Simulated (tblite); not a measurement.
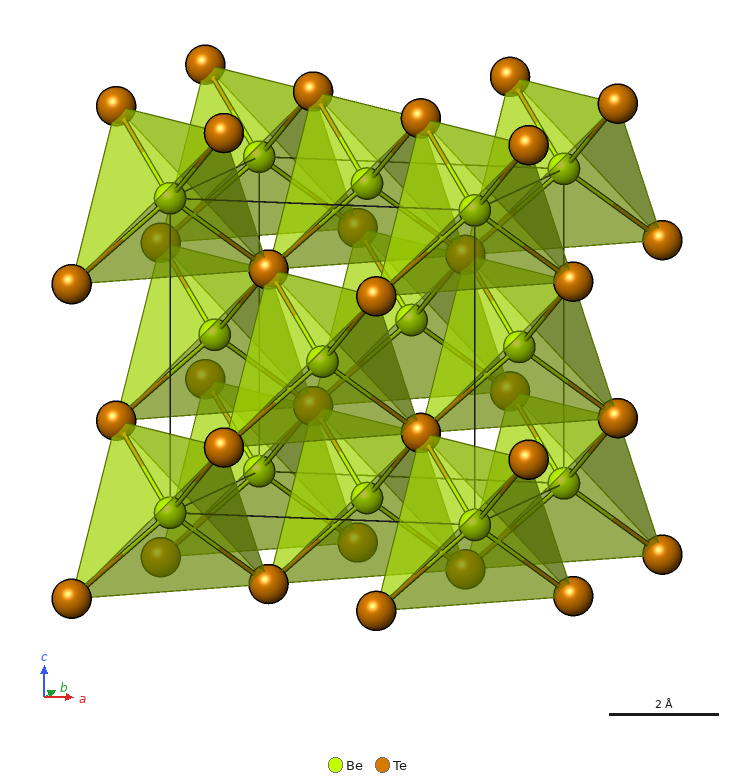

Fig. 1: The structure as given in the input (polyhedral view of the cell 4 times as large as that of the calculation, set on its symmetry axes, seen slightly off an axis; polyhedra are completed across the faces of the cell).

## Single-point calculation, with input and output: BeTe

The run: single-point calculation of BeTe (F-43m, 2 atoms in the cell). Method and program: GFN2-xTB tight binding on a periodic cluster of cells at the zone centre (tblite 0.8.0).

The structure derives from an entry of the Crystallography Open Database. The geometry comes from this level: r2SCAN (a point of a series of volumes).

Input file
```python
import json
from ase import Atoms
from ase.build import make_supercell
from ase.units import Bohr, GPa, Hartree
from tblite.interface import Calculator

atoms = Atoms(['Be', 'Te'],
              cell=[[0.0, 2.937522, 2.937522], [2.937522, 0.0, 2.937522], [2.937522, 2.937522, 0.0]],
              scaled_positions=[[-0.0, 0.0, 0.0], [0.25, 0.25, 0.25]],
              pbc=True)
cluster = make_supercell(atoms, [[-2, 2, 2], [-2, -2, 2], [2, -2, 2]])
calc = Calculator('GFN2-xTB', cluster.numbers, cluster.positions / Bohr, lattice=cluster.cell[:] / Bohr, periodic=cluster.pbc)
calc.set('temperature', 0.02 / Hartree)
calc.set('max-iter', 150)
res = calc.singlepoint()
levels = res.get('orbital-energies') * Hartree
nv = round(res.get('orbital-occupations').sum() / 2)
cells = len(cluster) // len(atoms)
out = {'energy_per_cell': res.get('energy') * Hartree / cells, 'homo': levels[nv - 1], 'lumo': levels[nv],
       'stress': (-res.get('virial') * Hartree / cluster.get_volume() / GPa).tolist(), 'charges': res.get('charges')[:len(atoms)].tolist(), 'electrons': 2 * nv / cells}
json.dump(out, open('results.json', 'w'))
for key, value in out.items():
    print(key, value)
```

Command:
```bash
python run.py
```

Log
```
------------------------------------------------------------
  cycle        total energy    energy error   density error
------------------------------------------------------------
      1     -106.1854897875  -1.0646878E+02   3.8904540E-01
      2      431.2178034304   5.3740329E+02   1.3048542E+00
      3     -122.6254184539  -5.5384322E+02   2.0987270E-01
      4     -99.80815534902   2.2817263E+01   2.5649639E-01
      5     -122.6530793214  -2.2844924E+01   4.1277469E-02
      6     -122.7759072601  -1.2282794E-01   2.1049774E-02
      7     -122.6321110581   1.4379620E-01   2.0390452E-02
      8     -122.7906761208  -1.5856506E-01   6.3830059E-03
      9     -122.7937747256  -3.0986048E-03   5.2800626E-03
     10     -122.7982064627  -4.4317371E-03   1.0263233E-03
     11     -122.7984159845  -2.0952176E-04   2.5594220E-04
     12     -122.7984240064  -8.0219009E-06   1.1262110E-04
     13     -122.7984264745  -2.4681895E-06   2.6389378E-05
     14     -122.7984266096  -1.3503683E-07   1.5202069E-05
------------------------------------------------------------

 total:                                   5.121 sec
energy_per_cell -104.42235592682006
homo -6.122289626582193
lumo -2.3730449677850585
stress [[-1.0664690187223274, -4.0934750777016164e-07, 4.093475294715377e-07], [-4.0934750818451655e-07, -1.0664690187223225, 4.093474573324774e-07], [4.0934752951935257e-07, 4.093474572899755e-07, -1.0664690187225279]]
charges [0.3893565886175011, -0.38935990586486696]
electrons 8.0
```

Results in brief

| quantity | value |
| --- | --- |
| outcome | converged |
| space group (tolerance 0.01 Å) | F-43m (216) |
| electrons treated | 8 |
| total energy | −104.4224 eV |
| band gap | 3.75 eV |
| pressure | −1.07 GPa |
| hardware | 1 thread of Arm Neoverse N1, 98 GiB of memory available, shared host |
| wall time | 6.2 s |
| peak memory | 0.12 GiB |
